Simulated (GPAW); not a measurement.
# CH2F2 (difluoromethane): BLYP-D4/real-space grid (scalar-relativistic datasets)

Aim: a structure relaxation of CH2F2 (difluoromethane). Input form: an ASE script.

The calculation is run with GPAW 26.7.0.

4 further runs of the same task are left out: 3 that didn't finish, 1 set aside as unsound or not needed.

### Step 1. Starting point

CH2F2: 5 atoms, total charge 0, spin state singlet. SMILES: `FCF`. The shape is built from the SMILES string. The run starts from this shape.

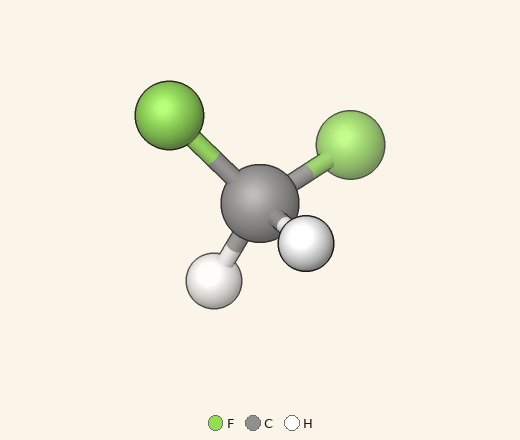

The structure, seen from a chosen angle (fluorine green, carbon grey, hydrogen white).

### Step 2. A structure relaxation at BLYP-D4/real-space grid (scalar-relativistic datasets)

The input, CH2F2.py:

```python
from ase import Atoms
from ase.calculators.mixing import SumCalculator
from ase.io import write
from ase.optimize import LBFGS
from dftd4.ase import DFTD4
from gpaw import GPAW, setup_paths
from gpaw.atom.configurations import parameters
from gpaw.atom.generator import Generator
from gpaw.utilities.adjust_cell import adjust_cell
from rdkit import Chem
from rdkit.Chem import AllChem

# Structure
rd = Chem.AddHs(Chem.MolFromSmiles("FCF"))
AllChem.EmbedMolecule(rd, randomSeed=666)
AllChem.UFFOptimizeMolecule(rd)
atoms = Atoms([a.GetSymbol() for a in rd.GetAtoms()], positions=rd.GetConformer().GetPositions())
write("start.xyz", atoms)
adjust_cell(atoms, 3.5, h=0.22)

# Generate the setups first
for symbol in ["C", "F", "H"]:
    Generator(symbol, xcname="BLYP", scalarrel=True, nofiles=True, txt=None).run(**parameters[symbol])
setup_paths.insert(0, ".")

# Calculator
calculator = GPAW(mode="fd",
                  h=0.22,
                  xc="BLYP",
                  eigensolver="davidson",
                  maxiter=100,
                  txt="CH2F2.txt")
atoms.calc = SumCalculator([DFTD4(method="BLYP"), calculator])

opt = LBFGS(atoms, trajectory="CH2F2.traj")
converged = opt.run(fmax=0.02, steps=100)
print("Converged:", converged)
print(f"Final energy = {atoms.get_potential_energy():.5f} eV")
write("relaxed.xyz", atoms)
```

Command:

```console
OMP_NUM_THREADS=1 python CH2F2.py
```

**Question.** What will come out? Wanted: energy as printed; dipole moment; HOMO energy; LUMO energy; HOMO–LUMO gap; dispersion energy.

**Answer.** As computed:

At BLYP-D4/real-space grid (scalar-relativistic datasets):

| quantity | value |
| --- | --- |
| energy as printed (from the program's reference atoms) | -24.5767 eV |
| dipole moment | 1.98 D |
| HOMO energy | -8.25 eV |
| LUMO energy | -0.08 eV |
| HOMO–LUMO gap | 8.18 eV |
| dispersion energy | -8.41 kJ/mol |

What this shows: At the final geometry: Bond lengths: F1–C2 1.380 Å, C2–F3 1.379 Å, C2–H4 1.095 Å, C2–H5 1.095 Å. Angles: F1–C2–F3 108.1°, F1–C2–H4 108.3°, F1–C2–H5 108.8°, F3–C2–H4 109.5°, F3–C2–H5 108.4°, H4–C2–H5 113.6°. The optimisation took 32 steps and changed the energy by -0.124 eV. Experiment gives 1.97 D for the dipole moment (NIST CCCBDB), so the computed value is 0.01 D (0.8 %) too high.

**Sources of the measured values.**

NIST CCCBDB quotes, for the gas: dipole moment 1.97 D.

Run time: the GPAW run behind this (5 atoms in its input) took 7.8 min on one thread of Intel Xeon at 2.5 GHz (Skylake/Cascade Lake). The host was shared with other jobs.
